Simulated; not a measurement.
## Ga₂₄C₂N₂₃: geometry relaxation (part 1 of 4)

- system: Ga₂₄C₂N₂₃ (defect cell, 49 atoms in the cell)
- method: DFT PBE, scalar-relativistic, plane waves, PAW, spin-polarised

The structure derives from an entry of the Crystallography Open Database.

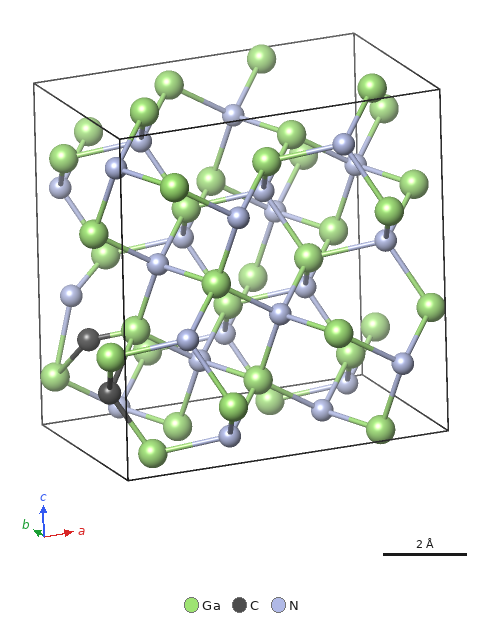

Figure 1. The starting structure (ball-and-stick view of the cell of the calculation, seen slightly off an axis).

**Input**
```yaml
crystal:
  lattice:
    - [6.4368578485, 0.0, -5.2430305024]
    - [-3.2184289243, -5.5744824174, -5.2430305024]
    - [-3.2184289243, 5.5744824174, -5.2430305024]
  atoms:
    - { symbol: Ga, position: [0.8336227706, 0.1669561039, 0.0002894372] }
    - { symbol: Ga, position: [0.0002894372, 0.3336227706, 0.6669561039] }
    - { symbol: Ga, position: [0.6669561039, 0.0002894372, 0.3336227706] }
    - { symbol: Ga, position: [0.5002894372, 0.3336227706, 0.1669561039] }
    - { symbol: Ga, position: [0.1669561039, 0.0002894372, 0.8336227706] }
    - { symbol: Ga, position: [0.3336227706, 0.1669561039, 0.5002894372] }
    - { symbol: Ga, position: [0.0002894372, 0.8336227706, 0.1669561039] }
    - { symbol: Ga, position: [0.6669561039, 0.5002894372, 0.8336227706] }
    - { symbol: Ga, position: [0.8336227706, 0.6669561039, 0.5002894372] }
    - { symbol: Ga, position: [0.3336227706, 0.6669561039, 0.0002894372] }
    - { symbol: Ga, position: [0.5002894372, 0.8336227706, 0.6669561039] }
    - { symbol: Ga, position: [0.1669561039, 0.5002894372, 0.3336227706] }
    - { symbol: Ga, position: [0.1669561039, 0.3336227706, 0.0002894372] }
    - { symbol: Ga, position: [0.3336227706, 0.5002894372, 0.6669561039] }
    - { symbol: Ga, position: [0.0002894372, 0.1669561039, 0.3336227706] }
    - { symbol: Ga, position: [0.8336227706, 0.5002894372, 0.1669561039] }
    - { symbol: Ga, position: [0.5002894372, 0.1669561039, 0.8336227706] }
    - { symbol: Ga, position: [0.6669561039, 0.3336227706, 0.5002894372] }
    - { symbol: Ga, position: [0.3336227706, 0.0002894372, 0.1669561039] }
    - { symbol: Ga, position: [0.0002894372, 0.6669561039, 0.8336227706] }
    - { symbol: Ga, position: [0.1669561039, 0.8336227706, 0.5002894372] }
    - { symbol: Ga, position: [0.6669561039, 0.8336227706, 0.0002894372] }
    - { symbol: Ga, position: [0.8336227706, 0.0002894372, 0.6669561039] }
    - { symbol: Ga, position: [0.5002894372, 0.6669561039, 0.3336227706] }
    - { symbol: C, position: [0.0400739266, 0.3444524927, 0.1943098325], spin: 0.5 }
    - { symbol: "N", position: [0.2080438961, 0.5413772294, 0.8747105628] }
    - { symbol: "N", position: [0.8747105628, 0.2080438961, 0.5413772294] }
    - { symbol: "N", position: [0.7080438961, 0.5413772294, 0.3747105628] }
    - { symbol: "N", position: [0.3747105628, 0.2080438961, 0.0413772294] }
    - { symbol: "N", position: [0.5413772294, 0.3747105628, 0.7080438961] }
    - { symbol: "N", position: [0.2080438961, 0.0413772294, 0.3747105628] }
    - { symbol: "N", position: [0.8747105628, 0.7080438961, 0.0413772294] }
    - { symbol: "N", position: [0.0413772294, 0.8747105628, 0.7080438961] }
    - { symbol: "N", position: [0.5413772294, 0.8747105628, 0.2080438961] }
    - { symbol: "N", position: [0.7080438961, 0.0413772294, 0.8747105628] }
    - { symbol: "N", position: [0.3747105628, 0.7080438961, 0.5413772294] }
    - { symbol: "N", position: [0.0413772294, 0.2080438961, 0.8747105628] }
    - { symbol: "N", position: [0.2080438961, 0.3747105628, 0.5413772294] }
    - { symbol: "N", position: [0.8747105628, 0.0413772294, 0.2080438961] }
    - { symbol: "N", position: [0.7080438961, 0.3747105628, 0.0413772294] }
    - { symbol: "N", position: [0.3747105628, 0.0413772294, 0.7080438961] }
    - { symbol: "N", position: [0.5413772294, 0.2080438961, 0.3747105628] }
    - { symbol: "N", position: [0.2080438961, 0.8747105628, 0.0413772294] }
    - { symbol: "N", position: [0.8747105628, 0.5413772294, 0.7080438961] }
    - { symbol: "N", position: [0.0413772294, 0.7747105628, 0.4080438961] }
    - { symbol: "N", position: [0.5413772294, 0.7080438961, 0.8747105628] }
    - { symbol: "N", position: [0.7080438961, 0.8747105628, 0.5413772294] }
    - { symbol: "N", position: [0.3747105628, 0.5413772294, 0.2080438961] }
    - { symbol: C, position: [0.0413772294, 0.5813772294, 0.3113772294] }
  host:
    lattice:
      - [3.2184289243, 0.0, 0.0]
      - [-1.6092144621, 2.7872412087, 0.0]
      - [0.0, 0.0, 5.2430305024]
    atoms:
      - { symbol: Ga, position: [0.3333333333, 0.6666666667, -0.0008683117] }
      - { symbol: Ga, position: [0.6666666667, 0.3333333333, 0.4991316883] }
      - { symbol: "N", position: [0.3333333333, 0.6666666667, 0.3758683117] }
      - { symbol: "N", position: [0.6666666667, 0.3333333333, 0.8758683117] }
basis:
  ecutwfc: 420
  xc_grid: 2
kpoints:
  mp_grid: { grid: [2, 2, 2], shift: [0.5, 0.5, 0.5] }
hamiltonian:
  xc: pbe
scf:
  occupations: { method: gaussian, width: 0.01 }
output:
  forces: true
  stress: false
  eigenvalues: true
  populations: true
  charged_corrections:
    defect_position: [0.04137723, 0.37471056, 0.2080439]
    epsilon: [[10.4946, 0.0, 0.0], [0.0, 10.4946, 0.0], [0.0, 0.0, 11.6907]]
  write_density: true
  write_potential: true
  elf: true
  volumetric_format: npy
magnetization:
  spin_polarized: true
relax:
  adjacent_minimum: "off"
  f_tol: 0.025
  max_steps: 60
```

Command:
```bash
dft run input.yaml --threads 8 --pin off --max-ram 22528MiB --backend cpu --events-out ev --progress --plain --runs-dir out
```

**The program's output**
```
Engine: dft, x86_64-unknown-linux-gnu
Pseudopotentials: kind: paw
Pseudopotential: Ga, paw, valence charge 13, recommended cutoff 420 eV (normal), Ga.paw
Pseudopotential: C, paw, valence charge 4, recommended cutoff 420 eV (normal), C.paw
Pseudopotential: N, paw, valence charge 5, recommended cutoff 420 eV (normal), N.paw
Functional definition: PBE
  parameter kappa = 0.804
  parameter beta = 0.06672455060314922
  exchange = pbe_x(kappa = kappa, mu = beta*pi^2/3)
  correlation = pbe_c(beta = beta)
Crystal: 49 atoms, lattice volume = 564.394 Å³
Basis set: ecut = 420 eV, 11057 PW (Γ), exchange–correlation on 120×120×120 points (8 copies of the dense FFT grid, shifted against one another)
Bands: 267, of which v1, the nominal top of the filled ones, is band 218 counted from 1 (217 counted from 0)
Symmetry: 1 space group operations
Space group: P1 (ITA 1), of the structure as read, at distance tolerance 8.3e-5 Å
Magnetic group: BNS 1.1 (UNI 1), of the structure as read, at distance tolerance 8.3e-5 Å
k-points: 4 of 8 (time reversal used)
Non-local potential: Ga, projectors of the file, l = 0: 2, l = 1: 2, l = 2: 3, l = 3: 1
Non-local potential: C, projectors of the file, l = 0: 2, l = 1: 2, l = 2: 1
Non-local potential: N, projectors of the file, l = 0: 2, l = 1: 2, l = 2: 1
PAW form: soft (Blöchl's): semilocal exchange-correlation on the pseudo side does not see the compensation charge
PAW one-centre angular grid: Ga, 590 points (default); XC on 64 Gauss nodes
PAW one-centre angular grid: C, 110 points (default); XC on 64 Gauss nodes
PAW one-centre angular grid: N, 110 points (default); XC on 64 Gauss nodes
Initial density: superposition of atomic densities (chi_scale 0.1, normalization cell, long waves kept (reshape's long-wave potential 0.24 eV rms))
Starting moments: Σ|m| = 0.5 μB on 1 of 49 sites
Initial wavefunctions: pseudopotential atomic-orbital guess
Functional: x = pbe(κ = 0.804, μ = 0.2195149727645171), c = pbe(β = 0.06672455060314922)
SCF iter   1: F=—  HF=-100138.243204 eV  |F-HF|=—  |Δ(HF+E_count)|=         —  Δρ=5.52e-2 (↑5.44e-2 ↓5.52e-2)  dr2=8.76e1  dr2_m=4.23e-2  M=0.382 μB ∫|m|=0.454 μB  β_m=0.30  ethr=3.10e-3  ⟨swp⟩=6.0  Hψ=8688  notcnv=0  defer=57
preconditioner: auto → Kerker (q_TF=auto, 2.612 Å⁻¹)  [metal: Δε(μ)=0.009 eV  Ē_g=16.501 eV  σ=0.010 eV  W_gap=0.49  n_scr=166 (ndim 8)  ℏωp=32.6 eV  f_vac=0.000  D(μ)=26.08/eV (n_scr^D=232)]
spin=Collinear: Kerker preconditioning applied to the charge; magnetization (m = ρ↑ − ρ↓) channel mixes plain (no charge-response kernel on spin).
SCF iter   2: F=—  HF=-100126.165224 eV  |F-HF|=—  |Δ(HF+E_count)|=    1.21e1  Δρ=3.41e-2 (↑3.41e-2 ↓3.38e-2)  dr2=3.09e1  dr2_m=4.33e-2  M=0.726 μB ∫|m|=0.754 μB  β_m=0.30  ethr=3.10e-3  ⟨swp⟩=2.9  Hψ=4274  notcnv=0  defer=336
SCF iter   3: F=—  HF=-100119.880713 eV  |F-HF|=—  |Δ(HF+E_count)|=    6.28e0  Δρ=1.83e-2 (↑1.83e-2 ↓1.65e-2)  dr2=6.79e0  dr2_m=6.25e-2  M=1.000 μB ∫|m|=1.017 μB  β_m=0.30  ethr=3.10e-3  ⟨swp⟩=3.6  Hψ=3650  notcnv=0  defer=336
SCF iter   4: F=—  HF=-100119.247069 eV  |F-HF|=—  |Δ(HF+E_count)|=   6.34e-1  Δρ=1.27e-2 (↑1.22e-2 ↓1.27e-2)  dr2=2.58e0  dr2_m=1.89e-1  M=1.991 μB ∫|m|=1.996 μB  β_m=1.00  ethr=1.56e-3  ⟨swp⟩=2.4  Hψ=2523  notcnv=0  defer=338
SCF iter   5: F=—  HF=-100119.316343 eV  |F-HF|=—  |Δ(HF+E_count)|=   6.93e-2  Δρ=9.45e-3 (↑7.35e-3 ↓9.45e-3)  dr2=1.11e0  dr2_m=1.57e-1  M=3.000 μB ∫|m|=3.029 μB  β_m=1.00  ethr=5.93e-4  ⟨swp⟩=2.5  Hψ=3020  notcnv=0  defer=342
SCF iter   6: F=—  HF=-100119.396249 eV  |F-HF|=—  |Δ(HF+E_count)|=   7.99e-2  Δρ=3.66e-3 (↑2.87e-3 ↓3.66e-3)  dr2=3.23e-1  dr2_m=9.21e-3  M=3.000 μB ∫|m|=3.088 μB  β_m=1.00  ethr=2.54e-4  ⟨swp⟩=2.9  Hψ=3484  notcnv=0  defer=348
SCF iter   7: F=—  HF=-100119.424744 eV  |F-HF|=—  |Δ(HF+E_count)|=   2.85e-2  Δρ=2.08e-3 (↑2.08e-3 ↓2.05e-3)  dr2=1.25e-1  dr2_m=8.76e-4  M=3.000 μB ∫|m|=3.108 μB  β_m=0.30  ethr=7.42e-5  ⟨swp⟩=2.6  Hψ=3998  notcnv=0  defer=349
Mixer restart at iter 7: flushing history
spin-set hold released at iteration 7 (site moments contracting): the magnetisation degrees of freedom join the quasi-Newton model from the next iteration; the mixer history was flushed
SCF iter   8: F=—  HF=-100119.438531 eV  |F-HF|=—  |Δ(HF+E_count)|=   1.38e-2  Δρ=1.60e-3 (↑1.60e-3 ↓1.58e-3)  dr2=9.47e-2  dr2_m=5.62e-4  M=3.000 μB ∫|m|=3.112 μB  β_m=0.65  ethr=2.88e-5  ⟨swp⟩=2.0  Hψ=1811  notcnv=0  defer=349
preconditioner: auto → Resta (q_TF=auto, 2.612 Å⁻¹)  ε∞=5.0  [insulator: Δε(μ)=0.600 eV  Ē_g=16.356 eV  σ=0.010 eV  W_gap=1.00  n_scr=166 (ndim 8)  ℏωp=32.6 eV  f_vac=0.003  D(μ)=0.00/eV (n_scr^D=0)  ε∞_Penn≈5.0]
spin=Collinear: Resta preconditioning applied to the charge; magnetization (m = ρ↑ − ρ↓) channel mixes plain (no charge-response kernel on spin).
SCF iter   9: F=—  HF=-100119.451418 eV  |F-HF|=—  |Δ(HF+E_count)|=   1.29e-2  Δρ=5.55e-4 (↑5.01e-4 ↓5.55e-4)  dr2=9.48e-3  dr2_m=9.22e-5  M=3.000 μB ∫|m|=3.125 μB  β_m=0.69  ethr=2.18e-5  ⟨swp⟩=3.2  Hψ=3613  notcnv=0  defer=349
SCF iter  10: F=—  HF=-100119.451252 eV  |F-HF|=—  |Δ(HF+E_count)|=   1.66e-4  Δρ=3.49e-4 (↑2.83e-4 ↓3.49e-4)  dr2=3.73e-3  dr2_m=3.28e-5  M=3.000 μB ∫|m|=3.126 μB  β_m=0.69  ethr=2.18e-6  ⟨swp⟩=2.0  Hψ=3863  notcnv=0  defer=355
SCF iter  11: F=—  HF=-100119.451306 eV  |F-HF|=—  |Δ(HF+E_count)|=   5.42e-5  Δρ=1.63e-4 (↑1.34e-4 ↓1.63e-4)  dr2=6.13e-4  dr2_m=9.54e-6  M=3.000 μB ∫|m|=3.126 μB  β_m=0.65  ethr=8.57e-7  ⟨swp⟩=2.0  Hψ=3608  notcnv=0  defer=355
SCF iter  12: F=—  HF=-100119.451321 eV  |F-HF|=—  |Δ(HF+E_count)|=   1.54e-5  Δρ=4.37e-5 (↑4.37e-5 ↓4.27e-5)  dr2=4.54e-5  dr2_m=1.29e-6  M=3.000 μB ∫|m|=3.126 μB  β_m=0.79  ethr=1.41e-7  ⟨swp⟩=2.0  Hψ=3521  notcnv=0  defer=355
SCF iter  13: F=-100119.451348 eV  HF=-100119.451354 eV  |F-HF|=5.85e-6  |Δ(HF+E_count)|=   3.28e-5  Δρ=2.05e-5 (↑2.03e-5 ↓2.05e-5)  dr2=9.67e-6  dr2_m=6.66e-8  M=3.000 μB ∫|m|=3.125 μB  ethr=3.59e-9  ⟨swp⟩=17.6  Hψ=23121  notcnv=0
SCF 1 converged in 13 iterations: F = -100119.451348 eV  dr2 = 9.67e-6
  greatest PAW one-centre occupation: 0.996 electrons in one spin orbital (limit 2), on the Ga atom at site 11 (counted from 0), in its partial waves of l = 2
relax step   1: F+E_penalty+E_count = -100119.45134845 eV  Δ(F+E_penalty+E_count) = +0.000e0 eV  max|allowed force component| = 5.621e1 eV/Å  Δτ_max = 0.0000 Å  (13 SCF iters, dr2 threshold 1.56e-5 eV, accepted)
Initial density: handed on by an earlier stage of this run
Starting moments: Σ|m| = 0.5 μB on 1 of 49 sites; this step starts from the density that it was given
Initial wavefunctions: those handed on with the density
iter 1 solved again at ethr=2.44e-4 eV; its pass at ethr=3.10e-3 eV (dr2=1.06e0 eV) is discarded
SCF iter   1: F=—  HF=-100132.673282 eV  |F-HF|=—  |Δ(HF+E_count)|=         —  Δρ=8.69e-3 (↑8.64e-3 ↓8.69e-3)  dr2=1.06e0  dr2_m=5.26e-2  M=3.000 μB ∫|m|=3.114 μB  β_m=0.30  ethr=2.44e-4  ⟨swp⟩=1.0  Hψ=7551  notcnv=0  defer=348
preconditioner: auto → Resta (q_TF=auto, 2.612 Å⁻¹)  ε∞=5.0  [insulator: Δε(μ)=0.458 eV  Ē_g=16.366 eV  σ=0.010 eV  W_gap=1.00  n_scr=166 (ndim 8)  ℏωp=32.6 eV  f_vac=0.010  D(μ)=0.00/eV (n_scr^D=0)  ε∞_Penn≈5.0]
spin=Collinear: Resta preconditioning applied to the charge; magnetization (m = ρ↑ − ρ↓) channel mixes plain (no charge-response kernel on spin).
SCF iter   2: F=—  HF=-100132.563730 eV  |F-HF|=—  |Δ(HF+E_count)|=   1.10e-1  Δρ=5.82e-3 (↑5.82e-3 ↓5.65e-3)  dr2=3.85e-1  dr2_m=2.88e-2  M=3.000 μB ∫|m|=3.113 μB  β_m=0.55  ethr=2.44e-4  ⟨swp⟩=2.5  Hψ=3568  notcnv=0  defer=348
SCF iter   3: F=—  HF=-100132.531851 eV  |F-HF|=—  |Δ(HF+E_count)|=   3.19e-2  Δρ=1.28e-3 (↑1.28e-3 ↓1.17e-3)  dr2=1.54e-2  dr2_m=2.47e-3  M=3.000 μB ∫|m|=3.115 μB  β_m=0.61  ethr=8.85e-5  ⟨swp⟩=2.9  Hψ=4087  notcnv=0  defer=358
SCF iter   4: F=—  HF=-100132.536132 eV  |F-HF|=—  |Δ(HF+E_count)|=   4.28e-3  Δρ=5.56e-4 (↑3.98e-4 ↓5.56e-4)  dr2=2.63e-3  dr2_m=3.15e-4  M=3.000 μB ∫|m|=3.115 μB  β_m=0.70  ethr=3.55e-6  ⟨swp⟩=2.8  Hψ=3664  notcnv=0  defer=358
SCF iter   5: F=—  HF=-100132.536740 eV  |F-HF|=—  |Δ(HF+E_count)|=   6.08e-4  Δρ=2.04e-4 (↑2.04e-4 ↓1.89e-4)  dr2=7.04e-4  dr2_m=4.50e-5  M=3.000 μB ∫|m|=3.116 μB  β_m=0.71  ethr=6.04e-7  ⟨swp⟩=2.0  Hψ=3547  notcnv=0  defer=358
iter 6 did not close the SCF: its close was put off for a magnetic moment that had not settled (scf_convergence_deferred on its scf_iter line)
SCF iter   6: F=-100132.536592 eV  HF=-100132.536654 eV  |F-HF|=6.14e-5  |Δ(HF+E_count)|=   8.61e-5  Δρ=8.08e-5 (↑4.93e-5 ↓8.08e-5)  dr2=9.88e-5  dr2_m=5.02e-6  M=3.000 μB ∫|m|=3.116 μB  β_m=0.69  ethr=2.30e-8  ⟨swp⟩=17.5  Hψ=19698  notcnv=0
SCF iter   7: F=-100132.536650 eV  HF=-100132.536649 eV  |F-HF|=4.60e-7  |Δ(HF+E_count)|=   4.43e-6  Δρ=2.66e-5 (↑2.66e-5 ↓2.25e-5)  dr2=9.60e-6  dr2_m=8.47e-7  M=3.000 μB ∫|m|=3.116 μB  ethr=2.27e-8  ⟨swp⟩=9.9  Hψ=16252  notcnv=0
SCF 2 converged in 7 iterations: F = -100132.536650 eV  dr2 = 9.60e-6
[... from here on the iterations of each SCF are left out, up to the last one ...]
relax step   2: F+E_penalty+E_count = -100132.53664961 eV  Δ(F+E_penalty+E_count) = -1.309e1 eV  max|allowed force component| = 1.923e1 eV/Å  Δτ_max = 0.1469 Å  (7 SCF iters, dr2 threshold 1.00e-4 eV, accepted)
[... from here on the SCF iterations and repeated set-up lines of each step are left out, up to the last step ...]
SCF 3 converged in 6 iterations: F = -100137.054219 eV  dr2 = 1.35e-5
relax step   3: F+E_penalty+E_count = -100137.05421918 eV  Δ(F+E_penalty+E_count) = -4.518e0 eV  max|allowed force component| = 6.826e0 eV/Å  Δτ_max = 0.1713 Å  (6 SCF iters, dr2 threshold 1.00e-4 eV, accepted)
SCF 4 converged in 11 iterations: F = -100138.583871 eV  dr2 = 6.24e-7
relax step   4: F+E_penalty+E_count = -100138.58387079 eV  Δ(F+E_penalty+E_count) = -1.530e0 eV  max|allowed force component| = 4.459e0 eV/Å  Δτ_max = 0.2000 Å  (11 SCF iters, dr2 threshold 1.00e-4 eV, accepted)
SCF 5 converged in 6 iterations: F = -100138.551125 eV  dr2 = 4.86e-5
relax step   5: F+E_penalty+E_count = -100138.55112540 eV  Δ(F+E_penalty+E_count) = +3.275e-2 eV  max|allowed force component| = 1.255e1 eV/Å  Δτ_max = 0.1948 Å  (6 SCF iters, dr2 threshold 1.00e-4 eV, rejected (line search))
SCF 6 converged in 10 iterations: F = -100139.427791 eV  dr2 = 8.57e-9
relax step   6: F+E_penalty+E_count = -100139.42779103 eV  Δ(F+E_penalty+E_count) = -8.439e-1 eV  max|allowed force component| = 2.548e0 eV/Å  Δτ_max = 0.0948 Å  (10 SCF iters, accepted)
SCF 7 converged in 6 iterations: F = -100139.715200 eV  dr2 = 3.28e-6
```

Cost: the PBE relaxation behind this (49 atoms in its input) took 12 min of wall time on 8 threads of AMD EPYC 7R43 (Zen 3), with a peak memory of 5.6 GiB. The machine was shared, and the program was a development build.
